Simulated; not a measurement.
# Ga₂O₃: single-point calculation

Ga₂O₃ (R3, 20 atoms in the cell), computed with DFT PBE, scalar-relativistic, plane waves, PAW, no spin polarisation.

The structure derives from an entry of the Crystallography Open Database. It belongs to a series of runs on one base structure; here: the crystal above the cut slid by 0.6667 of the vector 1 a1 + 1 a2 (8.760 Å). Figures and captions count atoms from 1; the log counts them from 0 in places.

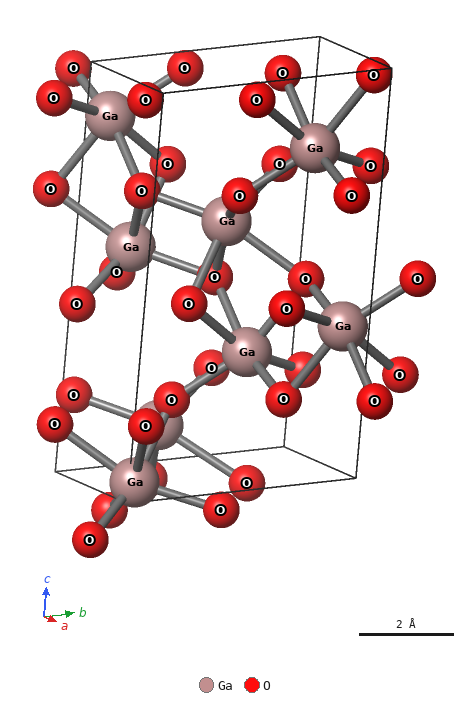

Fig. 1: The input geometry (ball-and-stick view of the reduced cell, seen slightly off an axis; bonded neighbours outside the cell are drawn too). An atom can appear more than once, as a periodic image. Near neighbours in the periodic cell (some may lie outside the picture): Ga has 6 O at 1.95 to 2.28 Å; Ga has 1 Ga at 1.66 Å and 6 O at 1.95 to 2.11 Å; O has 4 Ga at 1.95 to 2.28 Å.

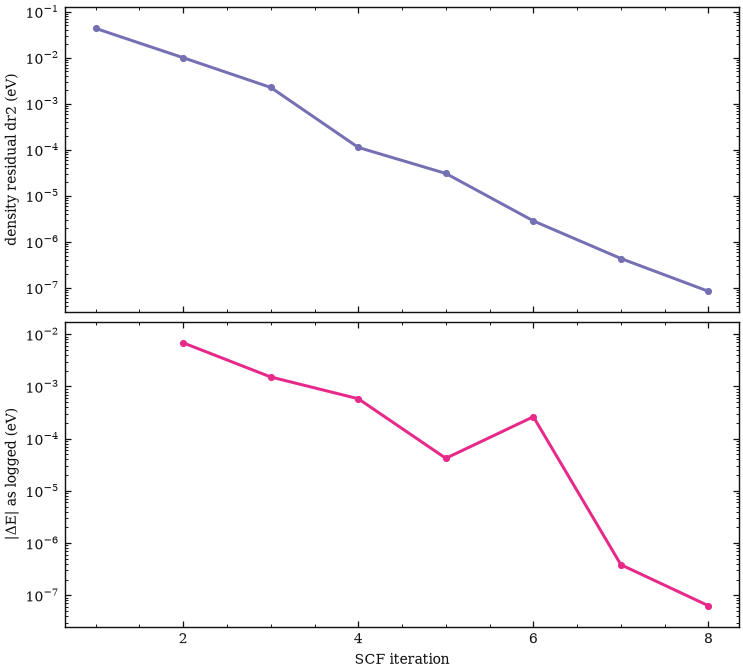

Fig. 2: Convergence of the self-consistent field: density residual dr2 and size of the energy change against the SCF iteration. The residual falls at every step.

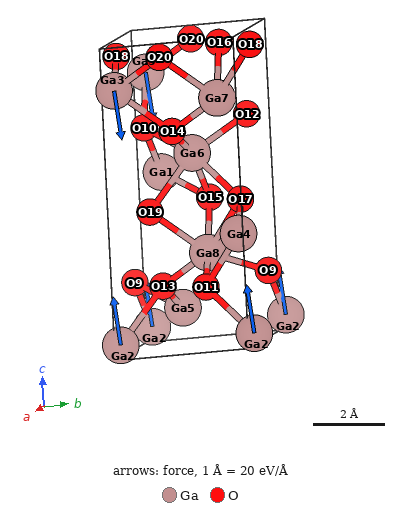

Fig. 3: Forces on the atoms as blue arrows (ball-and-stick view of the reduced cell, seen slightly off an axis; atoms are numbered from 1 in the order of the input); the smallest are left out. The largest act on Ga3 (28.89 eV/Å); Ga2 (28.56 eV/Å). The geometry is not a stationary point of this energy.

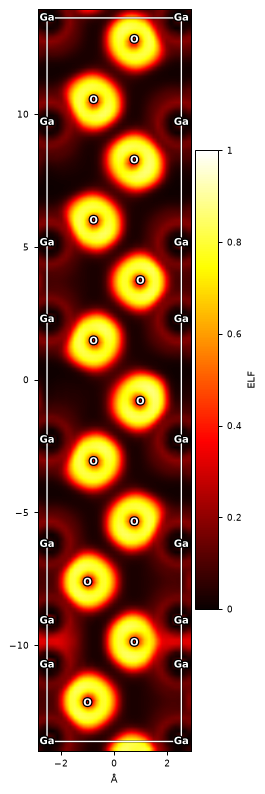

Fig. 4: ELF on the (100) plane of the conventional cell. Ga–Ga (1.66 Å): the ELF is about 0.30 at the midpoint. Ga–O (1.95 Å): the ELF is about 0.35 at the midpoint. Ga–O (2.10 Å): the ELF is about 0.25 at the midpoint. Core electrons are frozen (PAW), so the fields are smoothed inside the atomic spheres.

The input and output of the run follow.

### The input
```yaml
crystal:
  lattice:
    - [-2.5287245561, -4.3798794095, 0.0]
    - [2.5287245561, -4.3798794095, 0.0]
    - [0.0, -2.9202115982, 9.0820704322]
  atoms:
    - { symbol: Ga, position: [-0.1250161902, -0.1250161902, 0.4544031304] }
    - { symbol: Ga, position: [0.0416338098, 0.0416338098, 0.9544031304] }
    - { symbol: Ga, position: [-0.0191368498, -0.0191368498, 0.1367968696] }
    - { symbol: Ga, position: [0.1475131502, 0.1475131502, 0.6367968696] }
    - { symbol: Ga, position: [-0.2691618498, -0.2691618498, 0.8867968696] }
    - { symbol: Ga, position: [0.5641881502, 0.5641881502, 0.3867968696] }
    - { symbol: Ga, position: [0.2916588098, 0.2916588098, 0.2044031304] }
    - { symbol: Ga, position: [0.4583088098, 0.4583088098, 0.7044031304] }
    - { symbol: O, position: [-0.2085998534, 0.3977468134, 0.7956] }
    - { symbol: O, position: [0.6247501466, 0.2310968134, 0.2956] }
    - { symbol: O, position: [0.09457348, -0.2085998534, 0.7956] }
    - { symbol: O, position: [-0.07207652, 0.6247501466, 0.2956] }
    - { symbol: O, position: [0.3977468134, 0.09457348, 0.7956] }
    - { symbol: O, position: [0.2310968134, -0.07207652, 0.2956] }
    - { symbol: O, position: [-0.1855781866, 0.2080751466, 0.5456] }
    - { symbol: O, position: [0.6477718134, 0.0414251466, 0.0456] }
    - { symbol: O, position: [0.51124848, -0.1855781866, 0.5456] }
    - { symbol: O, position: [0.34459848, 0.6477718134, 0.0456] }
    - { symbol: O, position: [0.2080751466, 0.51124848, 0.5456] }
    - { symbol: O, position: [0.0414251466, 0.34459848, 0.0456] }
basis:
  ecutwfc: 420
kpoints:
  mp_grid: { grid: [6, 6, 3] }
hamiltonian:
  xc: pbe
scf:
  occupations: { method: gaussian, width: 0.05 }
output:
  forces: true
  stress: true
  eigenvalues: true
  write_density: true
  write_potential: true
  elf: true
  volumetric_format: npy
```

Command:
```bash
dft run input.yaml --threads 2 --pin off --max-ram 5120MiB --backend cpu --events-out ev --progress --plain --runs-dir out
```

### What the program printed
```
Engine: dft, x86_64-unknown-linux-gnu
Pseudopotentials: kind: paw
Pseudopotential: Ga, paw, valence charge 13, recommended cutoff 420 eV (normal), Ga.paw
Pseudopotential: O, paw, valence charge 6, recommended cutoff 420 eV (normal), O.paw
Functional definition: PBE
  parameter kappa = 0.804
  parameter beta = 0.06672455060314922
  exchange = pbe_x(kappa = kappa, mu = beta*pi^2/3)
  correlation = pbe_c(beta = beta)
Crystal: 20 atoms, lattice volume = 201.177 Å³
Basis set: ecut = 420 eV, 3931 PW (Γ), exchange–correlation on 72×72×128 points (8 copies of the dense FFT grid, shifted against one another)
Bands: 108, of which v1, the nominal top of the filled ones, is band 88 counted from 1 (87 counted from 0)
Symmetry: 1 space group operations
Space group: P1 (ITA 1), of the structure as read, at distance tolerance 5.9e-5 Å
k-points: 56 of 108 (time reversal used)
Non-local potential: Ga, projectors of the file, l = 0: 2, l = 1: 2, l = 2: 3, l = 3: 1
Non-local potential: O, projectors of the file, l = 0: 2, l = 1: 2, l = 2: 1
PAW form: soft (Blöchl's): semilocal exchange-correlation on the pseudo side does not see the compensation charge
PAW one-centre angular grid: Ga, 590 points (default); XC on 64 Gauss nodes
PAW one-centre angular grid: O, 110 points (default); XC on 64 Gauss nodes
Initial density: superposition of atomic densities (neutral atoms: chi_scale 0, normalization atom), corrected by the library's trained network
Initial wavefunctions: pseudopotential atomic-orbital guess
Functional: x = pbe(κ = 0.804, μ = 0.2195149727645171), c = pbe(β = 0.06672455060314922)
SCF iter   1: F=—  HF=-37069.585746 eV  |F-HF|=—  |Δ(HF+E_count)|=         —  Δρ=4.73e-3  dr2=4.31e-2  ethr=1.77e-3  ⟨swp⟩=6.0  Hψ=23602  notcnv=0  defer=209
preconditioner: auto → Resta (q_TF=auto, 2.668 Å⁻¹)  ε∞=4.8  [insulator: Δε(μ)=1.678 eV  Ē_g=17.850 eV  σ=0.050 eV  W_gap=1.00  n_scr=60 (ndim 8)  ℏωp=34.7 eV  f_vac=0.021  D(μ)=0.00/eV (n_scr^D=0)  ε∞_Penn≈4.8]
SCF iter   2: F=—  HF=-37069.578900 eV  |F-HF|=—  |Δ(HF+E_count)|=   6.85e-3  Δρ=2.23e-3  dr2=9.95e-3  ethr=2.45e-5  ⟨swp⟩=2.0  Hψ=12100  notcnv=0  defer=634
SCF iter   3: F=—  HF=-37069.577383 eV  |F-HF|=—  |Δ(HF+E_count)|=   1.52e-3  Δρ=1.11e-3  dr2=2.25e-3  ethr=5.65e-6  ⟨swp⟩=2.0  Hψ=10165  notcnv=0  defer=634
SCF iter   4: F=—  HF=-37069.576801 eV  |F-HF|=—  |Δ(HF+E_count)|=   5.82e-4  Δρ=2.74e-4  dr2=1.12e-4  ethr=1.28e-6  ⟨swp⟩=2.0  Hψ=10145  notcnv=0  defer=634
SCF iter   5: F=—  HF=-37069.576843 eV  |F-HF|=—  |Δ(HF+E_count)|=   4.21e-5  Δρ=1.43e-4  dr2=3.05e-5  ethr=6.36e-8  ⟨swp⟩=2.0  Hψ=10272  notcnv=0  defer=634
SCF iter   6: F=—  HF=-37069.576580 eV  |F-HF|=—  |Δ(HF+E_count)|=   2.63e-4  Δρ=3.60e-5  dr2=2.84e-6  ethr=1.73e-8  ⟨swp⟩=2.0  Hψ=10142  notcnv=0  defer=634
SCF iter   7: F=—  HF=-37069.576580 eV  |F-HF|=—  |Δ(HF+E_count)|=   3.85e-7  Δρ=1.62e-5  dr2=4.33e-7  ethr=1.61e-9  ⟨swp⟩=2.0  Hψ=10254  notcnv=0  defer=634
SCF iter   8: F=-37069.576580 eV  HF=-37069.576580 eV  |F-HF|=2.42e-8  |Δ(HF+E_count)|=   6.31e-8  Δρ=6.35e-6  dr2=8.41e-8  ethr=5.68e-11  ⟨swp⟩=14.9  Hψ=47914  notcnv=0
SCF 1 converged in 8 iterations: F = -37069.576580 eV  dr2 = 8.41e-8
  greatest PAW one-centre occupation: 0.998 electrons in one spin orbital (limit 2), on the Ga atom at site 2 (counted from 0), in its partial waves of l = 2
SCF converged after 8 iterations
Free energy (F): -37069.576580 eV
Harris-Foulkes:  -37069.576580 eV  (|F-HF|=2.42e-8)
Internal energy: -37069.576580 eV  (E = F + TS)
E sigma→0 (E₀):  -37069.576580 eV
Fermi energy:    9.698476 eV
--- Per-component energies (eV) ---
  E_band       = -127.277706
  E_kinetic    = 3037.596023
  E_local      = -17853.544956  (includes V_loc(G=0)·N_el)
  E_nonlocal   = 4044.347920
  E_hartree    = 8036.843200
  E_xc         = -1427.013660
  E_vxc        = -1583.118384  (∫ρ·V_xc dr)
  E_paw        = -17883.335116  (= ΣΔE_a)
  E_vpaw       = -3846.291662  (= ΣTr[D̂ρ^β])
  E_aug_tail   = 0.028529  (compensation charges beyond the density's cutoff)
  E_ewald      = -15024.498520
  E_smearing   = -0.000000  (= −TS)
  E_closure    = 0.000000  (closes the sum)
  Σ components = -37069.576580   (vs F -37069.576580, Δ=0.00e0)
--- Forces (eV/Å), atoms counted from 1 ---
  atom   1  Ga     0.00003685    -0.00001910    -0.10051516
  atom   2  Ga     0.00020450     0.00270642   -28.55981619
  atom   3  Ga     0.00034580    -0.00555458    28.88555655
  atom   4  Ga     0.00008632     0.00002028    -0.17394388
  atom   5  Ga    -0.00026918     0.00014005     1.01514160
  atom   6  Ga    -0.00002744     0.00003537    -0.29543092
  atom   7  Ga    -0.00004338     0.00028788    -1.05497585
  atom   8  Ga    -0.00002644     0.00000590     0.13270123
  atom   9  O     -0.00847497    -0.45182180     0.03907499
  atom  10  O     -0.01702797     0.09687379     0.11787173
  atom  11  O      0.39533672     0.21831209     0.03942113
  atom  12  O     -0.07531646    -0.06332682     0.11775613
  atom  13  O     -0.38683334     0.23293074     0.03940476
  atom  14  O      0.09233559    -0.03357957     0.11784289
  atom  15  O      0.02341205    -0.03351410     0.09847419
  atom  16  O     -1.28747695    -0.08554057    -0.20431786
  atom  17  O      0.01731314     0.03703503     0.09848119
  atom  18  O      0.71871174    -1.07214845    -0.20538508
  atom  19  O     -0.04073832    -0.00351320     0.09847439
  atom  20  O      0.56845411     1.16066854    -0.20584430
  max |Σ_I F_I| component: 2.85e-5 eV/Å
--- Stress (GPa, compression-positive) ---
       -1.064949      -0.000046       0.000167
       -0.000046      -1.066493      -0.004562
        0.000167      -0.004562      34.951878
  P = ⅓ Tr σ = 10.9401 GPa (109.401 kbar)
--- Band table (eV; the first three rows and the last of 56) ---
  k-point 0: bands = ["-10.1897", "-9.3617", "-9.2842", "-8.7647", "-8.7639", "-8.4031", "-8.4030", "-8.3334", "-8.3334", "-8.2689", "-8.2336", "-8.2336", "-7.9360", "-6.4595", "-6.4593", "-5.1920", "-5.1919", "-5.0256", "-5.0254", "-4.7803", "-4.7803", "-4.6907", "-4.3545", "-4.3544", "-4.3369", "-4.3369", "-4.3302", "-4.2031", "-4.2031", "-4.1357", "-4.0911", "-4.0907", "-4.0906", "-4.0416", "-4.0416", "-3.9891", "-3.9891", "-3.9614", "-3.9614", "-3.9200", "-3.9170", "-3.9170", "-3.8988", "-3.8198", "-3.8198", "-3.7887", "-3.7136", "-3.7136", "-3.4458", "-3.4458", "-3.2502", "-3.2502", "1.4052", "1.7278", "2.5186", "2.7734", "3.4987", "3.8320", "3.8320", "3.9862", "3.9864", "4.0355", "4.6779", "5.0425", "5.1290", "5.1292", "5.3727", "5.3728", "5.6698", "6.0894", "6.7120", "6.8750", "6.8752", "7.1342", "7.1345", "7.7706", "7.7707", "7.8339", "7.8339", "8.1547", "8.1547", "8.2010", "8.2010", "8.3074", "8.3074", "8.5004", "8.8141", "8.8144", "10.5553", "13.3771", "13.8781", "14.4782", "14.7117", "15.4490", "16.2691", "17.1110", "17.6199", "17.9785", "18.2029", "18.2039", "18.6549", "18.8628", "18.8629", "19.2918", "19.2923", "19.8784", "19.8786", "19.9042"]
  k-point 1: bands = ["-10.0866", "-9.7714", "-8.8288", "-8.7648", "-8.7640", "-8.4039", "-8.4034", "-8.3966", "-8.3324", "-8.3316", "-8.2346", "-8.2341", "-7.9623", "-6.4597", "-6.4595", "-5.1920", "-5.1918", "-5.0263", "-5.0261", "-4.7801", "-4.7785", "-4.6909", "-4.3576", "-4.3536", "-4.3381", "-4.3373", "-4.3292", "-4.2059", "-4.2036", "-4.1380", "-4.0942", "-4.0832", "-4.0795", "-4.0356", "-4.0353", "-3.9983", "-3.9978", "-3.9606", "-3.9596", "-3.9171", "-3.9159", "-3.9143", "-3.8982", "-3.8218", "-3.8180", "-3.7886", "-3.7039", "-3.6937", "-3.5042", "-3.4998", "-3.2147", "-3.2115", "1.5161", "1.8784", "2.2435", "2.7743", "3.2881", "3.5070", "3.5277", "4.0265", "4.5049", "4.5357", "4.7276", "4.9594", "5.0089", "5.3548", "5.4348", "5.4724", "5.6886", "5.9483", "6.4854", "6.6555", "6.8918", "7.1301", "7.1696", "7.6291", "7.7038", "7.9411", "8.0337", "8.0625", "8.1606", "8.1848", "8.2048", "8.2450", "8.3070", "8.3437", "8.8265", "8.8406", "11.2618", "12.6235", "14.1115", "14.6320", "14.8262", "15.2294", "16.2429", "17.1827", "17.4452", "17.9370", "17.9959", "18.0283", "18.7660", "18.9045", "19.0303", "19.5157", "19.5175", "19.7159", "19.7440", "20.0963"]
  k-point 2: bands = ["-10.0845", "-9.3530", "-9.1829", "-8.7898", "-8.7612", "-8.4855", "-8.4217", "-8.3875", "-8.3516", "-8.3074", "-8.2477", "-8.2162", "-7.9331", "-6.4695", "-6.4537", "-5.1996", "-5.1953", "-5.0516", "-5.0414", "-4.7799", "-4.7783", "-4.6884", "-4.3600", "-4.3554", "-4.3364", "-4.3303", "-4.3212", "-4.1941", "-4.1903", "-4.1368", "-4.1081", "-4.0960", "-4.0800", "-4.0477", "-4.0430", "-4.0035", "-3.9982", "-3.9608", "-3.9570", "-3.9301", "-3.9146", "-3.8989", "-3.8978", "-3.8334", "-3.8272", "-3.7796", "-3.7405", "-3.7225", "-3.5465", "-3.5229", "-3.2260", "-3.2040", "1.5366", "1.8269", "2.4025", "2.7759", "3.1421", "3.4727", "3.8819", "4.1522", "4.2377", "4.5316", "4.7481", "5.0740", "5.1152", "5.3084", "5.6536", "5.8651", "6.0922", "6.1155", "6.3236", "6.6740", "6.8644", "7.1496", "7.2711", "7.3817", "7.4598", "7.7659", "7.8549", "7.9433", "8.0065", "8.0403", "8.0947", "8.1806", "8.2506", "8.5064", "8.6317", "8.7846", "11.3945", "13.6156", "14.1257", "14.5236", "14.9363", "15.4379", "15.9756", "16.8132", "17.2891", "17.6364", "17.9471", "18.1275", "18.4976", "18.7309", "19.1132", "19.5341", "19.6594", "19.8047", "20.0593", "20.1559"]
  k-point 55: bands = ["-9.5005", "-9.2979", "-9.0738", "-8.9040", "-8.8156", "-8.6794", "-8.5899", "-8.5000", "-8.4179", "-8.3689", "-8.2892", "-8.2046", "-7.9276", "-6.4948", "-6.4378", "-5.2474", "-5.2112", "-5.1082", "-5.0802", "-4.7787", "-4.7697", "-4.6812", "-4.3519", "-4.3487", "-4.3380", "-4.3107", "-4.3014", "-4.1926", "-4.1508", "-4.1370", "-4.1235", "-4.1068", "-4.0892", "-4.0694", "-4.0551", "-4.0273", "-3.9937", "-3.9845", "-3.9662", "-3.9485", "-3.9366", "-3.8885", "-3.8743", "-3.8581", "-3.8480", "-3.8223", "-3.8083", "-3.7357", "-3.5911", "-3.5499", "-3.4382", "-3.1916", "1.7872", "2.1434", "2.5398", "3.0041", "3.1765", "3.3045", "3.7276", "3.9876", "4.6843", "4.9516", "4.9881", "5.2254", "5.3802", "5.4537", "5.5546", "6.0694", "6.1577", "6.2671", "6.4914", "6.6452", "6.8431", "7.0067", "7.2459", "7.3022", "7.4246", "7.4639", "7.5971", "7.6854", "7.7476", "7.8659", "7.9688", "8.0676", "8.1740", "8.5019", "8.5598", "8.7739", "13.4585", "13.6302", "14.3857", "14.6778", "14.9789", "15.1860", "15.4355", "15.7223", "16.7376", "17.5190", "17.7568", "18.1075", "18.2242", "18.5841", "18.9301", "19.2732", "19.3616", "19.7032", "19.8285", "20.1634"]
```

### Results in brief

```csv
quantity,value
outcome,converged
space group (tolerance 0.01 Å),R3 (146)
electrons treated,176
free energy,−37069.5766 eV
Fermi energy,9.698 eV
gap on the k-point mesh,1.71 eV
pressure,10.94 GPa
largest force (length of the vector),28.886 eV/Å
hardware,"2 threads of Intel Xeon @ 2.90GHz (Ice Lake), 192 GiB of memory available, shared host"
wall time,62 s (CPU time 2.1 min)
peak memory,1.1 GiB
```
